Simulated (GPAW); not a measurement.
# Se K ELNES/XANES of NiSe (Sederholmite, P6_3/mmc) from DFT

What does one-electron theory with a core hole give for the Se K edge of NiSe (Sederholmite, P6_3/mmc)?

Method: X-ray absorption from dipole matrix elements to empty bands, plane-wave PAW LDA, in GPAW 26.7.0.

### 1. Set-up

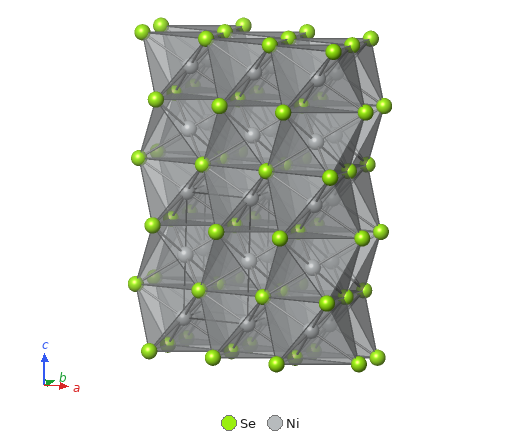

The cell as given, slightly off an axis (selenium green, nickel light grey). 2×1×2 cells are drawn. Some periodic images of atoms are drawn too.

Coordinates:

```
Se Ni
1.0
     3.66130    0.00000    0.00000
    -1.83065    3.17078    0.00000
     0.00000    0.00000    5.35620
Se Ni
2 2
Direct
  0.66667 0.33333 0.75000
  0.33333 0.66667 0.25000
  0.00000 0.00000 0.50000
  0.00000 0.00000 0.00000
```

### 2. The field without a hole

The ground state comes first: it tells whether the system has a gap, which decides how the excited electron is treated.

Contents of scf.py:

```python
import numpy as np
from ase import Atoms
from ase.parallel import parprint, paropen
from gpaw import GPAW, PW, FermiDirac, Mixer, MixerDif, setup_paths
from gpaw.test import gen
setup_paths.insert(0, '.')
gen('Se', name='nch1s', xcname='LDA', corehole=(1, 0, 0), write_xml=True)
from gpaw.mpi import world
world.barrier()

atoms = Atoms('Se2Ni2',
    cell=[[3.6613, 0, 0],
     [-1.83065, 3.17077881, 0],
     [0, 0, 5.3562]],
    scaled_positions=[[0.66666667, 0.33333333, 0.75],
     [0.33333333, 0.66666667, 0.25],
     [0, 0, 0.5],
     [0, 0, 0]],
    magmoms=[0.0, 0.0, 2.0, 2.0],
    pbc=True)
atoms.calc = calc = GPAW(legacy_gpaw=True, mode=PW(430, force_complex_dtype=True), xc='LDA', setups={0: 'nch1s'},
    kpts={'size': (8, 8, 5), 'gamma': True}, occupations=FermiDirac(0.05),
    charge=0, mixer=MixerDif(0.05, 8, 50), maxiter=150,
    convergence={'density': 0.0001, 'eigenstates': 1e-6}, txt='scf.txt')
energy = atoms.get_potential_energy() + calc.get_reference_energy()
ef = calc.get_fermi_level()
out = dict(energy=energy, fermi=ef, forces=atoms.get_forces().tolist(), magmoms=atoms.get_magnetic_moments().tolist())
parprint(f'all-electron energy {energy:.4f} eV, Fermi level {ef:.4f} eV')
ev = np.array([[calc.get_eigenvalues(k, s) for k in range(len(calc.get_ibz_k_points()))] for s in range(calc.get_number_of_spins())])
out['homo'], out['lumo'], out['counts'] = ev[ev < ef].max(), ev[ev > ef].min(), sorted(set((ev < ef).sum((0, 2)).tolist()))
out['filled'] = (ev[:, 0] < ef).sum(1).tolist()
import json
with paropen('out.json', 'w') as f:
    json.dump(out, f)
```

Launch:

```sh
$ OMP_NUM_THREADS=1 mpirun -n 4 gpaw python scf.py
```

Numbers of over 12 decimals in the logs are rounded to 6 here.

Output:

```text
Input parameters:
  convergence: {density: 0.0001,
                eigenstates: 1e-06}
  kpts: {gamma: True,
         size: (8, 8, 5)}
  maxiter: 150
  mixer: {backend: pulay,
          beta: 0.05,
          method: difference,
          nmaxold: 8,
          weight: 50}
  mode: {ecut: 430.0,
         force_complex_dtype: True,
         name: pw}
  occupations: {fixmagmom: False,
                name: fermi-dirac,
                width: 0.05}
  setups: {0: nch1s}

Initialize ...

[... PAW data sets ...]

Reference energy: -214635.539015  # eV

Spin-polarized calculation.
Initial magnetic moment: 4.000000

[... convergence settings ...]
Symmetries present (total): 6
  [... symmetry matrices ...]

320 k-points: 8 x 8 x 5 Monkhorst-Pack grid + [1/16,1/16,0.000000]
40 k-points in the irreducible part of the Brillouin zone
       k-points in crystal coordinates                weights
   0:     0.00000000    0.00000000    0.00000000          1/320
   1:     0.00000000    0.00000000    0.20000000          2/320
   2:     0.00000000    0.00000000    0.40000000          2/320
   3:     0.12500000    0.00000000   -0.40000000          6/320
   4:     0.12500000    0.00000000   -0.20000000          6/320
   5:     0.12500000    0.00000000    0.00000000          6/320
   6:     0.12500000    0.00000000    0.20000000          6/320
   7:     0.12500000    0.00000000    0.40000000          6/320
   8:     0.25000000   -0.12500000    0.00000000          6/320
   9:     0.25000000   -0.12500000    0.20000000         12/320
          ...
  39:     0.50000000    0.50000000    0.40000000          6/320

Wave functions: Plane wave expansion
  Cutoff energy: 430.000 eV
  Number of coefficients (min, max): 1239, 1272
  Pulay-stress correction: 0.000000 eV/Ang^3 (de/decut=0.000000)
  Using FFTW library
  Wavefunction extrapolation:
    Improved wavefunction reuse through dual PAW basis

Occupation numbers: Fermi-Dirac:
  width: 0.0500  # eV

Eigensolver
   Davidson(niter=2)

Densities:
  Coarse grid: 18*18*27 grid
  Fine grid: 36*36*54 grid
  Total Charge: 0.000000

Density mixing:
  Method: difference
  Backend: pulay
  Linear mixing parameter: 0.05
  old densities: 8
  Width of damping distribution: 1.1
  Damping of long wavelength oscillations: 50

[... Hamiltonian set-up ...]
Number of atoms: 4
Number of atomic orbitals: 32
Number of bands in calculation: 32
Number of valence electrons: 44
Bands to converge: occupied

... initialized

Initializing position-dependent things.

Density initialized from atomic densities
Creating initial wave functions:
  32 bands from LCAO basis set

            Se

       Nie

       Ni

Atomic positions and initial magnetic moments

Positions:
   0 Se     1.830650    1.056926    4.017150    ( 0.0000,  0.0000,  0.0000)
   1 Se    -0.000000    2.113853    1.339050    ( 0.0000,  0.0000,  0.0000)
   2 Ni     0.000000    0.000000    2.678100    ( 0.0000,  0.0000,  2.0000)
   3 Ni     0.000000    0.000000    0.000000    ( 0.0000,  0.0000,  2.0000)

Unit cell:
           periodic     x           y           z      points  spacing
  1. axis:    yes    3.661300    0.000000    0.000000    18     0.1762
  2. axis:    yes   -1.830650    3.170779    0.000000    18     0.1762
  3. axis:    yes    0.000000    0.000000    5.356200    27     0.1984

  Lengths:   3.661300   3.661300   5.356200
  Angles:   90.000000  90.000000 120.000000

Effective grid spacing dv^(1/3) = 0.1923

iter:   1   -26.975038                   +4.0020
iter:   2   -26.889208   -0.65  -1.35    +1.6925
iter:   3   -26.243302   -0.94  -1.45    +0.3610
iter:   4   -26.150684   -2.07  -1.69    +0.2201
iter:   5   -26.113733   -2.66  -1.73    +0.0695
iter:   6   -26.117673   -4.01  -2.23    +0.0136
iter:   7   -26.113443c  -4.81  -2.23    +0.0021
iter:   8   -26.099086c  -3.64  -2.32    -0.0005
iter:   9   -26.098432c  -5.07  -2.65    -0.0005
iter:  10   -26.097655c  -5.32  -2.76    -0.0003
iter:  11   -26.097516c  -5.54  -3.33    -0.0001
iter:  12   -26.097530c  -5.45  -3.46    -0.0001
iter:  13   -26.097491c  -5.71  -3.67    -0.0000
iter:  14   -26.097490c  -7.37c -4.19c   -0.0000

Converged after 14 iterations.

Dipole moment: (0.000000, -0.000000, 0.000000) |e|*Ang

Total magnetic moment: (0.000000, 0.000000, -0.000005)
Local magnetic moments:
   0 Se ( 0.000000,  0.000000, -0.000000)
   1 Se ( 0.000000,  0.000000, -0.000000)
   2 Ni ( 0.000000,  0.000000, -0.000003)
   3 Ni ( 0.000000,  0.000000, -0.000003)

Energy contributions relative to reference atoms: (reference = -214635.539015)

Kinetic:        +24.426005
Potential:      -18.438662
External:        +0.000000
XC:             -32.150686
Entropy (-ST):   -0.018908
Local:           +0.075307
SIC:             +0.000000
--------------------------
Free energy:    -26.106944
Extrapolated:   -26.097490

Spin contamination: 0.000001 electrons
Showing only first 2 kpts
                      Up                     Down
 Kpt  Band  Eigenvalues  Occupancy  Eigenvalues  Occupancy
  0    20      8.02262    0.98339      8.02261    0.98340
  0    21      8.18212    0.70912      8.18212    0.70912
  0    22      9.80131    0.00000      9.80130    0.00000
  0    23      9.80131    0.00000      9.80131    0.00000

  1    20      7.68852    0.99998      7.68852    0.99998
  1    21      7.69243    0.99998      7.69243    0.99998
  1    22      9.67353    0.00000      9.67353    0.00000
  1    23      9.67355    0.00000      9.67354    0.00000

Fermi level: 8.22668

No gap
No difference between direct/indirect transitions

Forces in eV/Ang:
  0 Se    0.00000    0.00000    0.00007
  1 Se    0.00000    0.00000   -0.00007
  2 Ni    0.00000   -0.00000    0.00000
  3 Ni    0.00000    0.00000   -0.00000
Scalar-relativistic atomic LDA calculation for Se (Selenium, Z=34)
Core hole in 1s state (1s occupation: 2.0)
600 radial gridpoints.
|------------------------------------------------|
|------------------------------------------------|
[... the atom generator's iteration count ...]

Energy contributions:
-------------------------
Kinetic:    +2473.673807
XC:           -84.568572
Potential:  -4815.191637
-------------------------
Total:      -2426.086403

state      eigenvalue         ekin         rmax
-----------------------------------------------
1s^2.0 :  -458.454063   585.610500        0.029
2s^2.0 :   -58.944272   113.958427        0.165
2p^6.0 :   -51.926385   111.024402        0.132
3s^2.0 :    -7.811225    26.858720        0.503
3p^6.0 :    -5.612216    24.321149        0.500
3d^10.0:    -1.962010    19.216000        0.451
4s^2.0 :    -0.642093     3.714776        1.502
4p^4.0 :    -0.244602     2.288913        1.798
-----------------------------------------------
(units: Bohr and Hartree)

Generating PAW setup
Kinetic energy of the core from tauc = 2487.595922257786
Cutoffs:
rc(s)=1.600
rc(p)=1.900
rc(d)=1.600
rc(vbar)=1.440
rc(comp)=1.600
rc(nct)=1.900

Kinetic energy of the core states: 2457.088603
Charge: 0.0
Core electrons: 28.0
Valence electrons: 6.0
Pseudo-core charge: 1.089569
Shape function alpha=3.906
Pseudo-electron charge 7.390631
state    eigenvalue         norm
--------------------------------
4s(2) :    -0.642093     1.095786
*s    :     0.357907
4p(4) :    -0.244602     1.027373
*p    :     0.755398
*d    :     0.000000
--------------------------------

Diagonalizing with gridspacing h=0.050

state   all-electron     PAW
-------------------------------
4s:      -0.642093    -0.642657
4p:      -0.244602    -0.244988
*d:                    0.040490
*f:                    0.073581
-------------------------------
all-electron energy -214661.6365 eV, Fermi level 8.2267 eV
```

Elapsed: 16 s, on 4 MPI ranks of AMD EPYC 9R14 (Zen 4), shared host; peak memory 0.23 GiB.

The mesh shows no gap, so the system is treated as a metal and the core electron is put at the Fermi level (neutral cell).

### 3. Spectrum without a core hole, Se atom 1

Without a hole the spectrum is the empty density of states of the right symmetry on the absorber, weighted by matrix elements. It needs only the small cell and serves as the baseline. The data set with a hole of occupation 0 only carries the core orbital.

The absorber has 6 Ni at 2.50 Å (distorted trigonal prismatic, site symmetry -6m2).

Contents of xas.py:

```python
import numpy as np
from ase import Atoms
from ase.parallel import parprint, paropen
from gpaw import GPAW, PW, FermiDirac, Mixer, MixerDif, setup_paths
from gpaw.test import gen
setup_paths.insert(0, '.')
gen('Se', name='nch1s', xcname='LDA', corehole=(1, 0, 0), write_xml=True)
from gpaw.mpi import world
world.barrier()

atoms = Atoms('Se2Ni2',
    cell=[[3.6613, 0, 0],
     [-1.83065, 3.17077881, 0],
     [0, 0, 5.3562]],
    scaled_positions=[[0.66666667, 0.33333333, 0.75],
     [0.33333333, 0.66666667, 0.25],
     [0, 0, 0.5],
     [0, 0, 0]],
    magmoms=[0.0, 0.0, 2.0, 2.0],
    pbc=True)
atoms.calc = calc = GPAW(legacy_gpaw=True, mode=PW(430, force_complex_dtype=True), xc='LDA', setups={0: 'nch1s'},
    kpts={'size': (11, 11, 7), 'gamma': True}, occupations=FermiDirac(0.1),
    charge=0, mixer=MixerDif(0.05, 8, 50), maxiter=150,
    convergence={'density': 0.0001, 'eigenstates': 1e-6}, txt='scf.txt')
energy = atoms.get_potential_energy() + calc.get_reference_energy()
ef = calc.get_fermi_level()
out = dict(energy=energy, fermi=ef, forces=atoms.get_forces().tolist(), magmoms=atoms.get_magnetic_moments().tolist())
parprint(f'all-electron energy {energy:.4f} eV, Fermi level {ef:.4f} eV')
ev = np.array([[calc.get_eigenvalues(k, s) for k in range(len(calc.get_ibz_k_points()))] for s in range(calc.get_number_of_spins())])
out['homo'], out['lumo'], out['counts'] = ev[ev < ef].max(), ev[ev > ef].min(), sorted(set((ev < ef).sum((0, 2)).tolist()))
out['filled'] = (ev[:, 0] < ef).sum(1).tolist()

from ase.units import Ha
from gpaw.xas import dipole_matrix_elements
nb = int(calc.get_number_of_electrons() / 2) + 50
top, nb = nb, nb + 8 + nb // 12
nscf = calc.fixed_density(kpts={'size': (5, 5, 3), 'gamma': True}, nbands=nb,
    convergence={'bands': top, 'eigenstates': 5e-3}, maxiter=60, txt='nscf.txt')
cell = atoms.cell.array
ops = [cell.T @ U.T @ np.linalg.inv(cell.T) for U in nscf.wfs.kd.symmetry.op_scc]
E = np.arange(-25, 34, 0.1)
fwhm = np.interp(E, [4, 25], [2.33, 3.5])
Y, X, zero, highest = 0, 0, 1e9, 1e9
for spin in range(nscf.get_number_of_spins()):
    wfs = nscf.wfs
    mine = wfs.bd.get_slice()  # this rank's bands
    A = dipole_matrix_elements(wfs.setups[0])
    eps = np.zeros((wfs.kd.nibzkpts, nb))
    d = np.zeros((3, A.shape[1], wfs.kd.nibzkpts, nb), complex)
    for kpt in wfs.kpt_u:
        if kpt.s == spin and 0 in kpt.P_ani:
            eps[kpt.k, mine] = kpt.eps_n * Ha
            d[:, :, kpt.k, mine] = (kpt.weight * wfs.nspins / 2) ** 0.5 * np.inner(A, kpt.P_ani[0])
    world.sum(eps)
    world.sum(d)
    T = np.einsum('amkn,bmkn->abkn', d, d.conj()).real
    T = sum(np.einsum('ai,ijkn,bj->abkn', R, T, R) for R in ops) / len(ops)
    empty = eps > ef
    zero, highest = min(zero, eps[empty].min()), min(highest, eps[:, top - 1].min())
    lines = [(eps, T, empty)] if spin == 0 else lines + [(eps, T, empty)]
for eps, T, empty in lines:
    f = np.einsum('aakn->akn', T).reshape(3, -1)
    x = eps.ravel() - zero
    w = np.interp(x, E, fwhm) / 2.35482
    g = np.exp(-0.5 * ((E[:, None] - x) / w) ** 2) / (w * (2 * np.pi) ** 0.5)
    Y = Y + (f * empty.ravel()) @ g.T
    X = X + (f * ~empty.ravel()) @ g.T
out.update(E=E.round(2).tolist(), xas=Y.tolist(), xes=X.tolist(), zero=zero, valid=highest - zero, nk=len(eps), nb=nb)
for i in range(0, len(E), 10):
    parprint(f'{E[i]:7.2f}', *(f'{v:10.3e}' for v in Y[:, i]))
import json
with paropen('out.json', 'w') as f:
    json.dump(out, f)
```

Launch:

```sh
$ OMP_NUM_THREADS=1 mpirun -n 4 gpaw python xas.py
```

Output:

```text
Input parameters:
  convergence: {density: 0.0001,
                eigenstates: 1e-06}
  kpts: {gamma: True,
         size: (11, 11, 7)}
  maxiter: 150
  mixer: {backend: pulay,
          beta: 0.05,
          method: difference,
          nmaxold: 8,
          weight: 50}
  mode: {ecut: 430.0,
         force_complex_dtype: True,
         name: pw}
  occupations: {fixmagmom: False,
                name: fermi-dirac,
[...]
4s:      -0.642093    -0.642657
4p:      -0.244602    -0.244988
*d:                    0.040490
*f:                    0.073581
-------------------------------
all-electron energy -214661.6274 eV, Fermi level 8.2174 eV
 -25.00 8.796e-147 8.796e-147 5.266e-147
 -24.00 6.652e-136 6.652e-136 4.001e-136
 -23.00 1.814e-125 1.814e-125 1.095e-125
 -22.00 1.783e-115 1.783e-115 1.081e-115
[...]
32.00  2.087e-07  2.087e-07  1.617e-07
  33.00  2.491e-07  2.491e-07  1.471e-07
[key lines of the parts left out:]
Converged after 13 iterations.
Dipole moment: (0.000000, -0.000000, 0.000000) |e|*Ang
Free energy:    -26.133946
Fermi level: 8.21743
```

Wall time 28 s (4 MPI ranks); peak memory 0.3 GiB.

The Se K spectrum, Se atom 1, no core hole (energy from the lowest empty level; intensity scaled to a mean of 1 over the first 20 eV; polarised curves are means over the symmetry-equivalent atoms):

```
E (eV)  isotropic  ε ⊥ c  ε ∥ c
  -2.0       0.08   0.08   0.08
  -0.5       0.93   0.85   1.09
   1.0       1.65   1.48   1.98
   2.5       0.60   0.60   0.59
   4.0       0.59   0.66   0.46
   5.5       0.92   1.10   0.55
   7.0       1.09   1.25   0.77
   8.5       1.16   1.22   1.04
  10.0       1.44   1.42   1.49
  11.5       1.43   1.42   1.46
  13.0       0.99   0.94   1.10
  14.5       0.79   0.63   1.12
  16.0       0.78   0.72   0.90
  17.5       0.80   0.87   0.67
  19.0       0.78   0.83   0.67
  20.5       0.69   0.66   0.75
  22.0       0.55   0.50   0.66
  23.5       0.64   0.63   0.65
  25.0       0.80   0.85   0.71
  26.5       0.83   0.88   0.73
  28.0       0.73   0.71   0.76
  29.5       0.63   0.57   0.75
  31.0       0.73   0.72   0.75
```

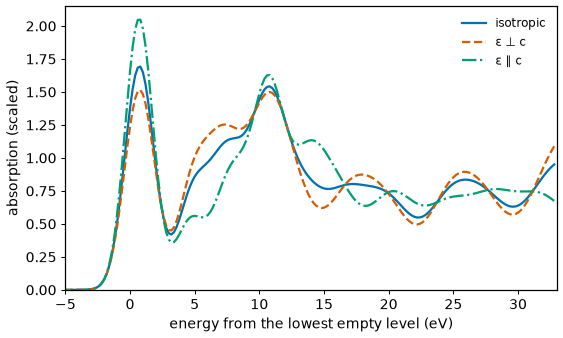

The Se K edge, Se atom 1, no core hole: main maxima at 0.8, 10.8 and 26.0 eV.

Main maxima below 30 eV (height): 0.8 eV (1.69), 10.8 eV (1.54), 17.2 eV (0.80) and 26.0 eV (0.84). A K edge sees empty p states; the first features are Se p mixed into the empty d states of the Ni neighbours, and the broad ones above probably into the cations' higher empty bands.

The same matrix elements for filled bands give the Se K emission of Se atom 1 (ground-state approximation; energy from the lowest empty level, largest value 1):

```
E (eV)  emission
 -24.0      0.00
 -22.5      0.00
 -21.0      0.00
 -19.5      0.00
 -18.0      0.00
 -16.5      0.00
 -15.0      0.00
 -13.5      0.00
 -12.0      0.00
 -10.5      0.00
  -9.0      0.02
  -7.5      0.25
  -6.0      0.64
  -4.5      0.99
  -3.0      0.62
  -1.5      0.29
   0.0      0.18
   1.5      0.02
   3.0      0.00
```

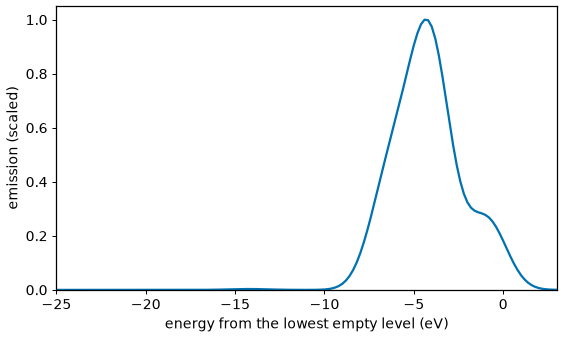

X-ray emission from the filled bands.

Emission maxima: -4.4 eV (1.00).

### 4. Supercell without a hole, the energy reference

The photon energy needs a difference of total energies, so the cell and mesh of the coming hole run are first run without a hole.

Changes to scf.py since step 2:

```diff
@@ -10,14 +10,22 @@
 
-atoms = Atoms('Se2Ni2',
-    cell=[[3.6613, 0, 0],
-     [-1.83065, 3.17077881, 0],
-     [0, 0, 5.3562]],
-    scaled_positions=[[0.66666667, 0.33333333, 0.75],
-     [0.33333333, 0.66666667, 0.25],
-     [0, 0, 0.5],
-     [0, 0, 0]],
-    magmoms=[0.0, 0.0, 2.0, 2.0],
+atoms = Atoms('Se6Ni6',
+    cell=[[-5.49195, 3.17077881, 0],
+     [-5.49195, -3.17077881, 0],
+     [3.6613, 0, 5.3562]],
+    scaled_positions=[[0.25, 0.91666667, 0.75],
+     [0.58333333, 0.25, 0.75],
+     [0.91666667, 0.58333333, 0.75],
+     [0.41666667, 0.75, 0.25],
+     [0.75, 0.08333333, 0.25],
+     [0.08333333, 0.41666667, 0.25],
+     [0.16666667, 0.16666667, 0.5],
+     [0.5, 0.5, 0.5],
+     [0.83333333, 0.83333333, 0.5],
+     [0, 0, 0],
+     [0.33333333, 0.33333333, 0],
+     [0.66666667, 0.66666667, 0]],
+    magmoms=[0.0, 0.0, 0.0, 0.0, 0.0, 0.0, 2.0, 2.0, 2.0, 2.0, 2.0, 2.0],
     pbc=True)
 atoms.calc = calc = GPAW(legacy_gpaw=True, mode=PW(430, force_complex_dtype=True), xc='LDA', setups={0: 'nch1s'},
-    kpts={'size': (8, 8, 5), 'gamma': True}, occupations=FermiDirac(0.05),
+    kpts={'size': (3, 3, 3), 'gamma': True}, occupations=FermiDirac(0.1),
     charge=0, mixer=MixerDif(0.05, 8, 50), maxiter=150,
```

Launch:

```sh
$ OMP_NUM_THREADS=1 mpirun -n 4 gpaw python scf.py
```

Output:

```text
Input parameters:
  convergence: {density: 0.0001,
                eigenstates: 1e-06}
  kpts: {gamma: True,
         size: (3, 3, 3)}
  maxiter: 150
  mixer: {backend: pulay,
          beta: 0.05,
          method: difference,
          nmaxold: 8,
          weight: 50}
  mode: {ecut: 430.0,
         force_complex_dtype: True,
         name: pw}
  occupations: {fixmagmom: False,
                name: fermi-dirac,
[...]
4s(2) :    -0.642093     1.095786
*s    :     0.357907
4p(4) :    -0.244602     1.027373
*p    :     0.755398
*d    :     0.000000
--------------------------------

Diagonalizing with gridspacing h=0.050

state   all-electron     PAW
-------------------------------
4s:      -0.642093    -0.642657
4p:      -0.244602    -0.244988
*d:                    0.040490
*f:                    0.073581
-------------------------------
all-electron energy -643985.0387 eV, Fermi level 8.2291 eV
[key lines of the parts left out:]
Converged after 18 iterations.
Dipole moment: (-0.000000, 0.000000, -0.000000) |e|*Ang
Free energy:    -78.529361
Fermi level: 8.22908
```

Run time: 49 s. Hardware: 4 MPI ranks; peak memory 0.46 GiB; 3.3 min of CPU time.

Reference energy: -643985.039 eV with the cores included.

(Continued in part 2 of 3.)

[Banner, clock and machine lines of the logs are left out without a mark of their own.]

[Logs are printed without paths, hosts, clocks, repeated set-up lines and the standing remarks that a program may print on its own settings, such as how far it seeks lower states.]

[Hosts, paths, dates, database ids (printed as entryN), source tags and the programs' standing remarks are cut or masked in the printed files.]

[Lists of maxima count a maximum above −3 eV only where it reaches 4 % of the highest in the window and stands out from its surroundings by 2 % of it (1.5 % where it reaches 55 %); shoulders and weaker maxima are passed over, and of the rest the first, up to two pre-edge ones and the few strongest are named.]
